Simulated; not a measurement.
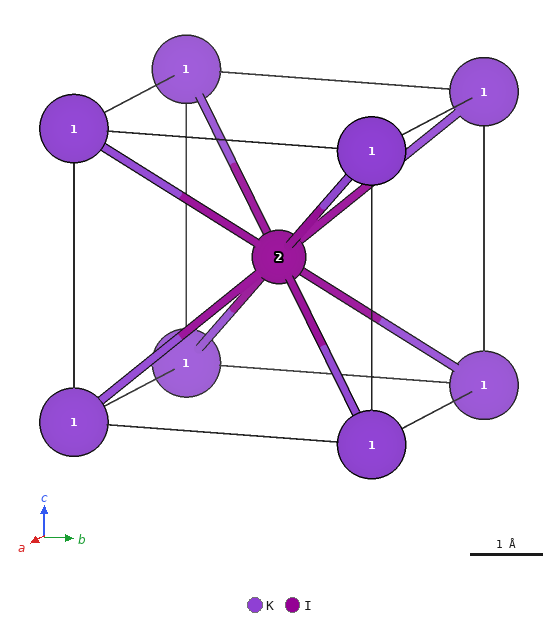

**Figure 1.** The input geometry (ball-and-stick view of the cell of the calculation, seen slightly off an axis; atoms are numbered from 1 in the order of the input). Near neighbours in the crystal (not all of them lie inside the picture): K has 8 I at 3.75 Å; I has 8 K at 3.75 Å.

## Single-point calculation, with input and output: KI

- system: KI (P4/mmm, 2 atoms in the cell)
- method: DFT, PBE, plane waves, PAW, no spin polarisation

The structure derives from a Materials Project entry. Figures and captions count atoms from 1; the log counts them from 0 in places.

### Log
```
Engine: dft, aarch64-unknown-linux-gnu
Pseudopotentials: kind: paw
Pseudopotential: K, paw, valence charge 9, recommended cutoff 420 eV (normal), K.paw
Pseudopotential: I, paw, valence charge 17, recommended cutoff 420 eV (normal), I.paw
Functional definition: PBE
  parameter kappa = 0.804
  parameter beta = 0.06672455060314922
  exchange = pbe_x(kappa = kappa, mu = beta*pi^2/3)
  correlation = pbe_c(beta = beta)
Crystal: 2 atoms, lattice volume = 81.317 Å³
Basis set: ecut = 420 eV, 1621 PW (Γ), exchange–correlation on 60×60×60 points (8 copies of the dense FFT grid, shifted against one another)
Bands: 17, of which v1, the nominal top of the filled ones, is band 13 counted from 1 (12 counted from 0)
Symmetry: 16 space group operations
Space group: P4/mmm (ITA 123), of the structure as read, at distance tolerance 4.3e-5 Å
k-points: 40 of 216
Non-local potential: K, projectors of the file, l = 0: 3, l = 1: 2, l = 2: 2
Non-local potential: I, projectors of the file, l = 0: 2, l = 1: 2, l = 2: 2, l = 3: 2
PAW form: soft (Blöchl's): semilocal exchange-correlation on the pseudo side does not see the compensation charge
PAW one-centre angular grid: K, 110 points (default); XC on 64 Gauss nodes
PAW one-centre angular grid: I, 590 points (default); XC on 64 Gauss nodes
Initial density: superposition of atomic densities (neutral atoms: chi_scale 0, normalization atom), corrected by the library's trained network
Initial wavefunctions: pseudopotential atomic-orbital guess
Functional: x = pbe(κ = 0.804, μ = 0.2195149727645171), c = pbe(β = 0.06672455060314922)
SCF iter   1: F=—  HF=-9053.540418 eV  |F-HF|=—  |Δ(HF+E_count)|=         —  Δρ=4.50e-4  dr2=1.92e-4  ethr=1.77e-3  ⟨swp⟩=7.5  Hψ=3897  notcnv=0
preconditioner: auto → Resta (q_TF=auto, 2.256 Å⁻¹)  ε∞=2.3  [insulator: Δε(μ)=2.988 eV  Ē_g=13.664 eV  σ=0.100 eV  W_gap=1.00  n_scr=18 (ndim 8)  ℏωp=15.4 eV  f_vac=0.058  D(μ)=-0.00/eV (n_scr^D=0)  ε∞_Penn≈2.3]
SCF iter   2: F=—  HF=-9053.539893 eV  |F-HF|=—  |Δ(HF+E_count)|=   5.25e-4  S|Δr|=    0.00e0  Δρ=3.29e-4  dr2=1.96e-4  ethr=7.40e-7  ⟨swp⟩=3.2  Hψ=1762  notcnv=0
SCF iter   3: F=—  HF=-9053.539939 eV  |F-HF|=—  |Δ(HF+E_count)|=   4.63e-5  S|Δr|=    0.00e0  Δρ=1.12e-4  dr2=1.29e-5  ethr=7.40e-7  ⟨swp⟩=3.0  Hψ=1209  notcnv=0
SCF iter   4: F=—  HF=-9053.539945 eV  |F-HF|=—  |Δ(HF+E_count)|=   5.43e-6  S|Δr|=    0.00e0  Δρ=5.01e-5  dr2=2.07e-6  ethr=4.94e-8  ⟨swp⟩=2.5  Hψ=987  notcnv=0
SCF iter   5: F=—  HF=-9053.539946 eV  |F-HF|=—  |Δ(HF+E_count)|=   1.12e-6  S|Δr|=    0.00e0  Δρ=2.04e-5  dr2=5.05e-7  ethr=7.97e-9  ⟨swp⟩=2.0  Hψ=1200  notcnv=0
SCF iter   6: F=-9053.539946 eV  HF=-9053.539946 eV  |F-HF|=1.23e-7  |Δ(HF+E_count)|=   2.59e-7  S|Δr|=    0.00e0  Δρ=8.19e-6  dr2=8.17e-8  ethr=3.85e-10  ⟨swp⟩=4.6  Hψ=3720  notcnv=0
SCF 1 converged in 6 iterations: F = -9053.539946 eV  dr2 = 8.17e-8
  greatest PAW one-centre occupation: 0.999 electrons in one spin orbital (limit 2), on the I atom at site 1 (counted from 0), in its partial waves of l = 2
SCF converged after 6 iterations
Stability not checked: this state was not tested for a lower state beside it, because cold or Methfessel-Paxton smearing, or corrected tetrahedra, fill the levels in a way that the test cannot read (fill_not_monotonic; see scf.lower_state_search)
Free energy (F): -9053.539946 eV
Harris-Foulkes:  -9053.539946 eV  (|F-HF|=1.23e-7)
Internal energy: -9053.539946 eV  (E = F + TS)
E sigma→0 (E₀):  -9053.539946 eV
Fermi energy:    5.337102 eV
Step filling:    the computed levels leave a gap of 2.9958 eV = 30.0 smearing widths at the electron count; against every level under it full and every level over it empty, smearing changes F+E_penalty+E_count by +9.35e-99 meV and its σ→0 estimate by -1.04e-96 meV
--- Per-component energies (eV) ---
  E_band       = -502.245723
  E_kinetic    = 442.684013
  E_local      = -2682.107924  (includes V_loc(G=0)·N_el)
  E_nonlocal   = -77.638528
  E_hartree    = 1277.619529
  E_xc         = -263.414164
  E_vxc        = -293.724430  (∫ρ·V_xc dr)
  E_paw        = -5598.782759  (= ΣΔE_a)
  E_vpaw       = -446.682409  (= ΣTr[D̂ρ^β])
  E_aug_tail   = -0.000006  (compensation charges beyond the density's cutoff)
  E_ewald      = -2151.900107
  E_smearing   = 0.000000  (= −TS)
  E_closure    = 0.000000  (closes the sum)
  Σ components = -9053.539946   (vs F -9053.539946, Δ=0.00e0)
--- Forces (eV/Å), atoms counted from 1 ---
  atom   1  K     -0.00000000     0.00000000     0.00000000
  atom   2  I      0.00000000     0.00000000     0.00000000
  max |Σ_I F_I| component: 4.87e-29 eV/Å
--- Stress (GPa, compression-positive) ---
       -0.484388       0.000000       0.000000
        0.000000      -0.484388       0.000000
        0.000000       0.000000       1.300003
  P = ⅓ Tr σ = 0.1104 GPa (1.104 kbar)
--- Band table (eV; the first three rows and the last of 40) ---
  k-point 0: bands = ["-39.5982", "-39.5968", "-39.5860", "-39.5860", "-39.5811", "-25.8044", "-9.2560", "-9.2559", "-9.2559", "-7.4737", "3.1401", "3.1401", "3.5540", "6.8350", "8.3115", "8.6033", "11.6849"]
  k-point 1: bands = ["-39.5982", "-39.5968", "-39.5860", "-39.5860", "-39.5809", "-25.8028", "-9.3009", "-9.2522", "-9.2522", "-7.3949", "2.8282", "3.1737", "3.1737", "7.3573", "8.5246", "9.3646", "11.8123"]
  k-point 2: bands = ["-39.5982", "-39.5968", "-39.5861", "-39.5861", "-39.5805", "-25.7994", "-9.3850", "-9.2449", "-9.2449", "-7.2357", "1.8101", "3.2425", "3.2425", "8.3083", "9.1465", "10.5170", "11.7209"]
  k-point 39: bands = ["-39.5983", "-39.5963", "-39.5862", "-39.5862", "-39.5801", "-25.7919", "-9.3538", "-9.2975", "-9.2975", "-6.9829", "1.9371", "2.0978", "2.0978", "9.2065", "9.2065", "9.2984", "12.1514"]
```

This output came from the following input.

### Input file
```yaml
crystal:
  lattice:
    - [4.4199325598, 0.0, 0.0]
    - [0.0, 4.4199325598, 0.0]
    - [0.0, 0.0, 4.1624607602]
  atoms:
    - { symbol: K, position: [0.0, 0.0, 0.0] }
    - { symbol: I, position: [0.5, 0.5, 0.5] }
basis:
  ecutwfc: 420
kpoints:
  mp_grid: { grid: [6, 6, 6] }
hamiltonian:
  xc: pbe
scf:
  occupations: { method: methfessel_paxton, width: 0.1 }
output:
  forces: true
  eigenvalues: true
  stress: true
```

Launch command:
```bash
dft run input.yaml --threads 1 --pin off --max-ram 1228MiB --backend cpu --events-out ev --progress --plain --runs-dir out
```

### Summary

| quantity | value |
| --- | --- |
| outcome | converged |
| space group (tolerance 0.01 Å) | P4/mmm (123) |
| electrons treated | 26 |
| free energy | −9053.5399 eV |
| Fermi energy | 5.337 eV |
| gap on the k-point mesh | 3.00 eV |
| pressure | 0.11 GPa |
| largest force (length of the vector) | under 0.001 eV/Å |
| hardware | 1 thread of an Arm (aarch64) CPU, shared host |
| wall time | 3.4 s |
| peak memory | 0.34 GiB |

Settings chosen away from the usual ones: scf.occupations.method set to methfessel_paxton (from gaussian); scf.occupations.width set to 0.1 (from 0.05).
